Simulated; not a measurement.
**Lu_Zn in ZnO (P6_3mc), charge +1**

Aim: the structure, spin and electronic states of Lu_Zn in ZnO (P6_3mc) with charge +1. The model is a cell of 72 host atoms with 1 Zn taken out and 1 Lu put in.

Program: an electronic-structure code. Level of theory: plane-wave PAW DFT, r2SCAN; relaxation and single points of a defect supercell at fixed charge in a uniform background. Results are calculated unless marked as measured.

## (1) Set-up

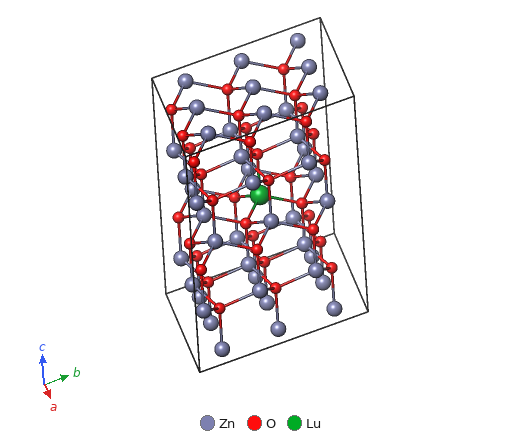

The cell as given, slightly off an axis (zinc blue, oxygen red, lutetium green). Some periodic images of atoms are drawn too.

The cell holds 72 atoms: 35 Zn, 36 O and 1 Lu. Its edges and angles: a = 9.705 Å, b = 9.705 Å, c = 10.424 Å, α = 90.0°, β = 90.0°, γ = 120.0°. It derives from ZnO (space group P6_3mc). Nearest the centre at fractional (0.444, 0.556, 0.500): Lu38 at 0.00 Å, O11 at 1.97 Å, O43 at 1.97 Å, O35 at 1.97 Å, O40 at 1.98 Å, Zn9 at 3.21 Å, Zn41 at 3.21 Å, Zn13 at 3.21 Å. The cell carries charge +1.

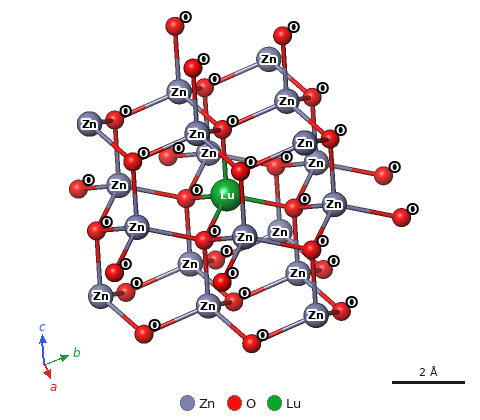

The atoms within 5 Å of the centre.

Screening for the image-charge correction: ε∞ = (5.30, 5.30, 5.34), ε0 = (10.07, 10.07, 10.93), from a response run on this crystal (DFPT, PBEsol) at that run's own cell.

The cell's shortest repeat is 9.7 Å.

## (2) Relaxation, r2SCAN

Random displacements of about 0.05 Å break the site symmetry at the start, so that the relaxation can reach a distorted minimum if there is one. Forces are taken at one point at (¼, ¼, ¼). The cell holds 1 electron fewer than the neutral one, with a uniform background that keeps it neutral on the whole.

Contents of qp1.relax/input.yaml:

```yaml
crystal:
  lattice:
    - [9.70468648, 0.0, 0.0]
    - [-4.85234324, 8.40450503, 0.0]
    - [0.0, 0.0, 10.424417]
  atoms:
    - { symbol: Zn, position: [0.22222222, 0.11111111, 0.25020876] }
    - { symbol: Zn, position: [0.11111111, 0.22222222, 0.00020876] }
    - { symbol: O, position: [0.22222222, 0.11111111, 0.43994624] }
    - { symbol: O, position: [0.11111111, 0.22222222, 0.18994624] }
    - { symbol: Zn, position: [0.22222222, 0.11111111, 0.75020876] }
    - { symbol: Zn, position: [0.11111111, 0.22222222, 0.50020876] }
    - { symbol: O, position: [0.22222222, 0.11111111, 0.93994624] }
    - { symbol: O, position: [0.11111111, 0.22222222, 0.68994624] }
    - { symbol: Zn, position: [0.22222222, 0.44444444, 0.25020876] }
    - { symbol: Zn, position: [0.11111111, 0.55555556, 0.00020876] }
    - { symbol: O, position: [0.22222222, 0.44444444, 0.43994624] }
    - { symbol: O, position: [0.11111111, 0.55555556, 0.18994624] }
    - { symbol: Zn, position: [0.22222222, 0.44444444, 0.75020876] }
    - { symbol: Zn, position: [0.11111111, 0.55555556, 0.50020876] }
    - { symbol: O, position: [0.22222222, 0.44444444, 0.93994624] }
    - { symbol: O, position: [0.11111111, 0.55555556, 0.68994624] }
    - { symbol: Zn, position: [0.22222222, 0.77777778, 0.25020876] }
    - { symbol: Zn, position: [0.11111111, 0.88888889, 0.00020876] }
    - { symbol: O, position: [0.22222222, 0.77777778, 0.43994624] }
    - { symbol: O, position: [0.11111111, 0.88888889, 0.18994624] }
    - { symbol: Zn, position: [0.22222222, 0.77777778, 0.75020876] }
    - { symbol: Zn, position: [0.11111111, 0.88888889, 0.50020876] }
    - { symbol: O, position: [0.22222222, 0.77777778, 0.93994624] }
    - { symbol: O, position: [0.11111111, 0.88888889, 0.68994624] }
    - { symbol: Zn, position: [0.55555556, 0.11111111, 0.25020876] }
    - { symbol: Zn, position: [0.44444444, 0.22222222, 0.00020876] }
    - { symbol: O, position: [0.55555556, 0.11111111, 0.43994624] }
    - { symbol: O, position: [0.44444444, 0.22222222, 0.18994624] }
    - { symbol: Zn, position: [0.55555556, 0.11111111, 0.75020876] }
    - { symbol: Zn, position: [0.44444444, 0.22222222, 0.50020876] }
    - { symbol: O, position: [0.55555556, 0.11111111, 0.93994624] }
    - { symbol: O, position: [0.44444444, 0.22222222, 0.68994624] }
    - { symbol: Zn, position: [0.55555556, 0.44444444, 0.25020876] }
    - { symbol: Zn, position: [0.44444444, 0.55555556, 0.00020876] }
    - { symbol: O, position: [0.55555556, 0.44444444, 0.43994624] }
    - { symbol: O, position: [0.44444444, 0.55555556, 0.18994624] }
    - { symbol: Zn, position: [0.55555556, 0.44444444, 0.75020876] }
    - { symbol: Lu, position: [0.44444444, 0.55555556, 0.50020876] }
    - { symbol: O, position: [0.55555556, 0.44444444, 0.93994624] }
    - { symbol: O, position: [0.44444444, 0.55555556, 0.68994624] }
    - { symbol: Zn, position: [0.55555556, 0.77777778, 0.25020876] }
    - { symbol: Zn, position: [0.44444444, 0.88888889, 0.00020876] }
    - { symbol: O, position: [0.55555556, 0.77777778, 0.43994624] }
    - { symbol: O, position: [0.44444444, 0.88888889, 0.18994624] }
    - { symbol: Zn, position: [0.55555556, 0.77777778, 0.75020876] }
    - { symbol: Zn, position: [0.44444444, 0.88888889, 0.50020876] }
    - { symbol: O, position: [0.55555556, 0.77777778, 0.93994624] }
    - { symbol: O, position: [0.44444444, 0.88888889, 0.68994624] }
    - { symbol: Zn, position: [0.88888889, 0.11111111, 0.25020876] }
    - { symbol: Zn, position: [0.77777778, 0.22222222, 0.00020876] }
    - { symbol: O, position: [0.88888889, 0.11111111, 0.43994624] }
    - { symbol: O, position: [0.77777778, 0.22222222, 0.18994624] }
    - { symbol: Zn, position: [0.88888889, 0.11111111, 0.75020876] }
    - { symbol: Zn, position: [0.77777778, 0.22222222, 0.50020876] }
    - { symbol: O, position: [0.88888889, 0.11111111, 0.93994624] }
    - { symbol: O, position: [0.77777778, 0.22222222, 0.68994624] }
    - { symbol: Zn, position: [0.88888889, 0.44444444, 0.25020876] }
    - { symbol: Zn, position: [0.77777778, 0.55555556, 0.00020876] }
    - { symbol: O, position: [0.88888889, 0.44444444, 0.43994624] }
    - { symbol: O, position: [0.77777778, 0.55555556, 0.18994624] }
    - { symbol: Zn, position: [0.88888889, 0.44444444, 0.75020876] }
    - { symbol: Zn, position: [0.77777778, 0.55555556, 0.50020876] }
    - { symbol: O, position: [0.88888889, 0.44444444, 0.93994624] }
    - { symbol: O, position: [0.77777778, 0.55555556, 0.68994624] }
    - { symbol: Zn, position: [0.88888889, 0.77777778, 0.25020876] }
    - { symbol: Zn, position: [0.77777778, 0.88888889, 0.00020876] }
    - { symbol: O, position: [0.88888889, 0.77777778, 0.43994624] }
    - { symbol: O, position: [0.77777778, 0.88888889, 0.18994624] }
    - { symbol: Zn, position: [0.88888889, 0.77777778, 0.75020876] }
    - { symbol: Zn, position: [0.77777778, 0.88888889, 0.50020876] }
    - { symbol: O, position: [0.88888889, 0.77777778, 0.93994624] }
    - { symbol: O, position: [0.77777778, 0.88888889, 0.68994624] }
  host:
    repeats: [3, 3, 2]
    atoms:
      - { symbol: Zn, position: [0.66666667, 0.33333333, 0.50041752] }
      - { symbol: Zn, position: [0.33333333, 0.66666667, 0.00041752] }
      - { symbol: O, position: [0.66666667, 0.33333333, 0.87989248] }
      - { symbol: O, position: [0.33333333, 0.66666667, 0.37989248] }
total_charge: 1
basis:
  ecutwfc: 500
  xc_grid: 2
hamiltonian:
  xc: r2scan
  pseudopotentials: { kind: paw, paw: { folder: soft_1 } }
kpoints:
  mp_grid: { grid: [1, 1, 1], shift: [0.25, 0.25, 0.25] }
scf:
  occupations: { method: fixed }
  max_iter: 100
output:
  forces: true
  charged_corrections:
    epsilon: [5.3, 5.3, 5.34]
    static_epsilon: [10.07, 10.07, 10.93]
    defect_position: [0.444444, 0.555556, 0.500209]
relax:
  f_tol: 0.02
  max_steps: 80
  random_displacement: { amplitude: 0.05, seed: 1384 }
checkpoint:
  write: "../qp1.relax.run"
  compress: false
  write_wavefunctions: true
  write_every: 100000
```

Run with:

```
dft run input.yaml --threads 4 --pin off --max-ram 15073MiB --backend cpu --events-out ev --progress --plain --runs-dir out
```

Numbers of over 12 decimals in the logs are rounded to 6 here.

Output:

```text
[... repeated set-up lines and file paths are left out, and long positions are rounded to six places ...]
Engine: dft, aarch64-unknown-linux-gnu
Pseudopotentials: kind: paw
Pseudopotential: Zn, paw, valence charge 12, recommended cutoff 500 eV (meta_gga), soft_1/Zn.paw
Pseudopotential: O, paw, valence charge 6, recommended cutoff 500 eV (meta_gga), soft_1/O.paw
Pseudopotential: Lu, paw, valence charge 25, recommended cutoff 500 eV (meta_gga), soft_1/Lu.paw
Functional definition: r2SCAN
  parameter k0 = 0.174
  parameter k1 = 0.065
  parameter a1 = 4.9479
  exchange = r2scan_x(k0 = k0, k1 = k1, a1 = a1)
  correlation = r2scan_c
Crystal: 72 atoms, lattice volume = 850.248 Å³
Basis set: ecut = 500 eV, 21561 PW (Γ), exchange–correlation on 144×144×160 points (8 copies of the dense FFT grid, shifted against one another)
Bands: 402, of which v1, the nominal top of the filled ones, is band 330 counted from 1 (329 counted from 0)
Symmetry: 1 space group operations
k-points: 1
Non-local potential: Zn, projectors of the file, l = 0: 2, l = 1: 2, l = 2: 3, l = 3: 1
Non-local potential: O, projectors of the file, l = 0: 2, l = 1: 2, l = 2: 1
Non-local potential: Lu, projectors of the file, l = 0: 3, l = 1: 2, l = 2: 2, l = 3: 3
PAW form: soft (Blöchl's): semilocal exchange-correlation on the pseudo side does not see the compensation charge
PAW frozen core: Zn, regenerated for the run's functional (the file was generated under x = pbe(κ = 0.804, μ = 0.219515), c = pbe(β = 0.066725))
PAW frozen core: O, regenerated for the run's functional (the file was generated under x = pbe(κ = 0.804, μ = 0.219515), c = pbe(β = 0.066725))
PAW frozen core: Lu, regenerated for the run's functional (the file was generated under x = pbe(κ = 0.804, μ = 0.219515), c = pbe(β = 0.066725))
PAW one-centre angular grid: Zn, 590 points (default); XC on 160 Gauss nodes
PAW one-centre angular grid: O, 302 points (default); XC on 160 Gauss nodes
PAW one-centre angular grid: Lu, 974 points (default); XC on 160 Gauss nodes
Initial density: superposition of atomic densities (chi_scale 0.1, normalization cell, long waves kept (reshape's long-wave potential 0.31 eV rms))
Initial wavefunctions: pseudopotential atomic-orbital guess
Functional: x = r2scan, c = r2scan; τ floored in thin density (d = 2e-4 eV/Å³)
SCF iter   1: F=—  HF=-151673.822468 eV  |F-HF|=—  |Δ(HF+E_count)|=         —  Δρ=1.30e-1  dr2=9.26e1  dr2_τ=2.40e0  ethr=3.10e-3  ⟨swp⟩=5.0  Hψ=1403  notcnv=0  defer=63
preconditioner: auto → Resta (q_TF=auto, 2.616 Å⁻¹)  ε∞=6.0  [insulator: Δε(μ)=2.607 eV  Ē_g=14.601 eV  n_scr=242 (ndim 8)  ℏωp=32.5 eV  f_vac=0.000  ε∞_Penn≈6.0]
SCF iter   2: F=—  HF=-151650.236171 eV  |F-HF|=—  |Δ(HF+E_count)|=    2.36e1  Δρ=3.34e-2  dr2=1.15e1  dr2_τ=4.82e-1  ethr=3.10e-3  ⟨swp⟩=4.0  Hψ=1253  notcnv=0  defer=70
SCF iter   3: F=—  HF=-151648.056783 eV  |F-HF|=—  |Δ(HF+E_count)|=    2.18e0  Δρ=2.40e-2  dr2=5.31e0  dr2_τ=9.64e-2  ethr=1.74e-3  ⟨swp⟩=6.0  Hψ=1108  notcnv=0  defer=69
SCF iter   4: F=—  HF=-151647.485130 eV  |F-HF|=—  |Δ(HF+E_count)|=   5.72e-1  Δρ=1.03e-2  dr2=6.14e-1  dr2_τ=5.26e-2  ethr=8.04e-4  ⟨swp⟩=5.0  Hψ=779  notcnv=0  defer=70
SCF iter   5: F=—  HF=-151647.515268 eV  |F-HF|=—  |Δ(HF+E_count)|=   3.01e-2  Δρ=6.71e-3  dr2=2.66e-1  dr2_τ=8.73e-3  ethr=9.31e-5  ⟨swp⟩=6.0  Hψ=1165  notcnv=0  defer=68
SCF iter   6: F=—  HF=-151647.568322 eV  |F-HF|=—  |Δ(HF+E_count)|=   5.31e-2  Δρ=2.51e-3  dr2=5.91e-2  dr2_τ=2.16e-3  ethr=4.03e-5  ⟨swp⟩=4.0  Hψ=738  notcnv=0  defer=70
SCF iter   7: F=—  HF=-151647.574262 eV  |F-HF|=—  |Δ(HF+E_count)|=   5.94e-3  Δρ=8.74e-4  dr2=7.13e-3  dr2_τ=3.43e-4  ethr=8.96e-6  ⟨swp⟩=3.0  Hψ=1104  notcnv=0  defer=70
SCF iter   8: F=—  HF=-151647.574602 eV  |F-HF|=—  |Δ(HF+E_count)|=   3.40e-4  Δρ=4.02e-4  dr2=1.29e-3  dr2_τ=5.85e-5  ethr=1.08e-6  ⟨swp⟩=2.0  Hψ=668  notcnv=0  defer=70
SCF iter   9: F=—  HF=-151647.574647 eV  |F-HF|=—  |Δ(HF+E_count)|=   4.52e-5  Δρ=2.19e-4  dr2=2.90e-4  dr2_τ=2.70e-5  ethr=1.95e-7  ⟨swp⟩=2.0  Hψ=666  notcnv=0  defer=70
SCF iter  10: F=—  HF=-151647.574563 eV  |F-HF|=—  |Δ(HF+E_count)|=   8.41e-5  Δρ=5.85e-5  dr2=2.21e-5  dr2_τ=9.39e-7  ethr=4.39e-8  ⟨swp⟩=2.0  Hψ=662  notcnv=0  defer=70
SCF iter  11: F=—  HF=-151647.574574 eV  |F-HF|=—  |Δ(HF+E_count)|=   1.12e-5  Δρ=5.66e-5  dr2=1.69e-5  dr2_τ=1.17e-6  ethr=1.52e-9  ⟨swp⟩=6.0  Hψ=1727  notcnv=0
SCF iter  12: F=-151647.574567 eV  HF=-151647.574567 eV  |F-HF|=3.98e-7  |Δ(HF+E_count)|=   7.15e-6  Δρ=9.47e-6  dr2=6.22e-7  dr2_τ=9.91e-8  ethr=1.52e-9  ⟨swp⟩=3.0  Hψ=1725  notcnv=0
SCF 1 converged in 12 iterations: F = -151647.574567 eV  dr2 = 6.22e-7
  greatest PAW one-centre occupation: 0.998 electrons in one spin orbital (limit 2), on the Lu atom at site 37 (counted from 0), in its partial waves of l = 0
relax step   1: F+E_penalty+E_count = -151647.57456663 eV  Δ(F+E_penalty+E_count) = +0.000e0 eV  max|allowed force component| = 3.269e0 eV/Å  Δτ_max = 0.0000 Å  (12 SCF iters, dr2 threshold 1.00e-5 eV, accepted)
[... the SCF cycles and remarks between the steps are left out from here to the last step ...]
relax step   2: F+E_penalty+E_count = -151649.03464693 eV  Δ(F+E_penalty+E_count) = -1.460e0 eV  max|allowed force component| = 8.088e-1 eV/Å  Δτ_max = 0.1019 Å  (7 SCF iters, dr2 threshold 1.00e-4 eV, accepted)
relax step   3: F+E_penalty+E_count = -151649.52314753 eV  Δ(F+E_penalty+E_count) = -4.885e-1 eV  max|allowed force component| = 1.314e-1 eV/Å  Δτ_max = 0.0745 Å  (7 SCF iters, dr2 threshold 4.09e-5 eV, accepted)
relax step   4: F+E_penalty+E_count = -151649.53052012 eV  Δ(F+E_penalty+E_count) = -7.373e-3 eV  max|allowed force component| = 1.127e-1 eV/Å  Δτ_max = 0.0648 Å  (9 SCF iters, dr2 threshold 1.08e-6 eV, accepted)
relax step   5: F+E_penalty+E_count = -151649.53971660 eV  Δ(F+E_penalty+E_count) = -9.196e-3 eV  max|allowed force component| = 1.962e-2 eV/Å  Δτ_max = 0.0361 Å  (9 SCF iters, dr2 threshold 7.94e-7 eV, accepted)
iter 1 solved again at ethr=1.67e-11 eV; its pass at ethr=3.10e-3 eV (dr2=1.10e-7 eV) is discarded
SCF iter   1: F=—  HF=-151649.539717 eV  |F-HF|=—  |Δ(HF+E_count)|=         —  Δρ=4.01e-6  dr2=1.10e-7  dr2_τ=4.98e-9  ethr=1.67e-11  ⟨swp⟩=2.0  Hψ=1028  notcnv=0  defer=68
SCF iter   2: F=-151649.539717 eV  HF=-151649.539717 eV  |F-HF|=1.89e-8  |Δ(HF+E_count)|=   1.89e-8  Δρ=2.56e-6  dr2=5.08e-8  dr2_τ=1.75e-9  ethr=1.52e-11  ⟨swp⟩=3.0  Hψ=1723  notcnv=0
SCF 6 converged in 2 iterations: F = -151649.539717 eV  dr2 = 5.08e-8
relax step   6: F+E_penalty+E_count = -151649.53971663 eV  Δ(F+E_penalty+E_count) = -3.111e-8 eV  max|allowed force component| = 1.962e-2 eV/Å  Δτ_max = 0.0000 Å  (2 SCF iters, accepted)
NSCF: frozen V_eff on 1 k-points
the band table was solved once a step of the walk had ended and its energy, with any forces and stress, was formed, with the checks that follow a solve (1596 applications of the Hamiltonian). They found nothing against the state; [...]
iter 1 solved again at ethr=7.69e-12 eV; its pass at ethr=3.10e-3 eV (dr2=5.08e-8 eV) is discarded
SCF iter   1: F=—  HF=-151649.539717 eV  |F-HF|=—  |Δ(HF+E_count)|=         —  Δρ=2.56e-6  dr2=5.08e-8  dr2_τ=1.75e-9  ethr=7.69e-12  ⟨swp⟩=2.0  Hψ=1122  notcnv=0
SCF iter   2: F=-151649.539717 eV  HF=-151649.539717 eV  |F-HF|=1.15e-8  |Δ(HF+E_count)|=   3.61e-9  Δρ=1.75e-6  dr2=2.56e-8  dr2_τ=6.99e-10  ethr=7.69e-12  ⟨swp⟩=4.0  Hψ=1335  notcnv=0
SCF 7 converged in 2 iterations: F = -151649.539717 eV  dr2 = 2.56e-8
NSCF: frozen V_eff on 1 k-points
the band table was solved once a step of the walk had ended and its energy, with any forces and stress, was formed, with the checks that follow a solve (1200 applications of the Hamiltonian). They found nothing against the state; [...]
SCF converged after 2 iterations
Free energy (F): -151649.539717 eV
Harris-Foulkes:  -151649.539717 eV  (|F-HF|=1.15e-8)
Internal energy: -151649.539717 eV  (E = F + TS)
E sigma→0 (E₀):  -151649.539717 eV
Fermi energy:    7.037682 eV
--- Per-component energies (eV) ---
  E_band       = 898.801241
  E_kinetic    = 11613.830584
  E_local      = -85144.339988  (includes V_loc(G=0)·N_el)
  E_nonlocal   = 31648.841082
  E_hartree    = 32446.661928
  E_xc         = -5178.475056
  E_vxc        = -5717.526745  (∫ρ·V_xc dr)
  E_paw        = -80510.878494  (= ΣΔE_a)
  E_vpaw       = -16731.802865  (= ΣTr[D̂ρ^β])
  E_aug_tail   = 0.011635  (compensation charges beyond the density's cutoff)
  E_vtau       = 336.466437  (kinetic-family band-sum trace: ∫τ·v_τ [+ j·A + Jᵃ·Aᵃ] dr)
  E_ewald      = -56518.323042
  E_core_change = -6.868366  (= ΣΔE_core)
  E_smearing   = -0.000000  (= −TS)
  E_closure    = -0.000000  (closes the sum)
  E_deformation_potential = 14.546355  (in the stress; not in F)
  Σ components = -151649.539717   (vs F -151649.539717, Δ=0.00e0)
--- Forces (eV/Å), atoms counted from 1 ---
  atom   1  Zn     0.00226422    -0.00358036    -0.00842428
  atom   2  Zn     0.00593485    -0.00306111    -0.01201134
  [... 6 atoms left out ...]
  atom   9  Zn    -0.00686974    -0.00367461    -0.01717662
  [... 1 atom left out ...]
  atom  11  O      0.00712005     0.00666685    -0.00006478
  [... 1 atom left out ...]
  atom  13  Zn    -0.00463587    -0.00330811     0.01163359
  [... 19 atoms left out ...]
  atom  33  Zn     0.00856751    -0.00455489    -0.01481303
  [... 1 atom left out ...]
  atom  35  O     -0.00849258     0.00749074     0.00403517
  [... 2 atoms left out ...]
  atom  38  Lu     0.01478531    -0.00785266     0.00985276
  [... 1 atom left out ...]
  atom  40  O      0.00045140     0.00195408    -0.01155561
  atom  41  Zn     0.00053359     0.00352286    -0.01933979
  [... 1 atom left out ...]
  atom  43  O     -0.00585784    -0.00729937     0.00078565
  [... 1 atom left out ...]
  atom  45  Zn    -0.00160791     0.00025259     0.00962705
  [... 27 atoms left out ...]
  max |Σ_I F_I| component: 1.22e-2 eV/Å
--- Charged-cell corrections in eV (Makov–Payne, q = +1.000 e, ε = [10.070, 10.070, 10.930]) ---
  F (periodic)     = -151649.539717  (uncorrected; the corrections below are reported, never added to it)
  E_corr1          = +0.209311  (monopole, q²α_M/2ε̄L, of the cell on which ε is isotropic)
  F Makov-Payne    = -151649.330405  (F + E_corr1; no measured alignment; for a localised charge, not one spread in a band: unchecked)
  no potential alignment in this run, which stands beside a crystal: run the host's input off dft write-host-input, and read the two finished runs by dft place-levels (neither reads a slab, a wire or a sheet, whose cell leaves a vacuum)
--- Band table (eV) ---
  k-point 0: bands = ["-48.2931", "-18.7102", "-18.7097", "-18.6671", [... 394 left out ...] "17.5893", "17.8072", "17.8850", "17.9564"]
--- Relaxed structure (6 steps of the walk, 6 accepted, 0 SCFs on fresh bases) ---
  F+E_penalty+E_count = -151649.53971663 eV   max|allowed force component| = 1.962e-2 eV/Å
  atoms:
    - { symbol: Zn, position: [0.222156, 0.110380, 0.250582] }
    - { symbol: Zn, position: [0.109857, 0.220302, 0.000259] }
    [... 6 atoms left out ...]
    - { symbol: Zn, position: [0.215181, 0.440842, 0.244075] }
    [... 1 atom left out ...]
    - { symbol: O, position: [0.208538, 0.438208, 0.436764] }
    [... 1 atom left out ...]
    - { symbol: Zn, position: [0.218377, 0.442377, 0.758130] }
    [... 19 atoms left out ...]
    - { symbol: Zn, position: [0.559624, 0.440624, 0.243827] }
    [... 1 atom left out ...]
    - { symbol: O, position: [0.562562, 0.437750, 0.436667] }
    [... 2 atoms left out ...]
    - { symbol: Lu, position: [0.444579, 0.555672, 0.496627] }
    [... 1 atom left out ...]
    - { symbol: O, position: [0.444753, 0.555682, 0.697967] }
    - { symbol: Zn, position: [0.559438, 0.785119, 0.244123] }
    [... 1 atom left out ...]
    - { symbol: O, position: [0.562100, 0.791727, 0.436794] }
    [... 1 atom left out ...]
    - { symbol: Zn, position: [0.558071, 0.782085, 0.758201] }
    [... 27 atoms left out ...]
```

Wall time 4 min (4 threads of Arm Neoverse V2, shared host); peak memory 2.9 GiB; 15 min of CPU time.

[end of part 1 of 2]

[Logs are printed without paths, hosts, clocks, repeated set-up lines and the standing remarks that a program may print on its own settings, such as how far it seeks lower states.]

[Hosts, paths, dates, database ids (printed as entryN), source tags and the programs' standing remarks are cut or masked in the printed files.]

[A defect's name tells the site on which it was built; relaxed atoms can leave that site.]

[For some hosts the program warned that the k-mesh of the response run may be too coarse for force constants and the static dielectric constant; such warnings are not shown here.]
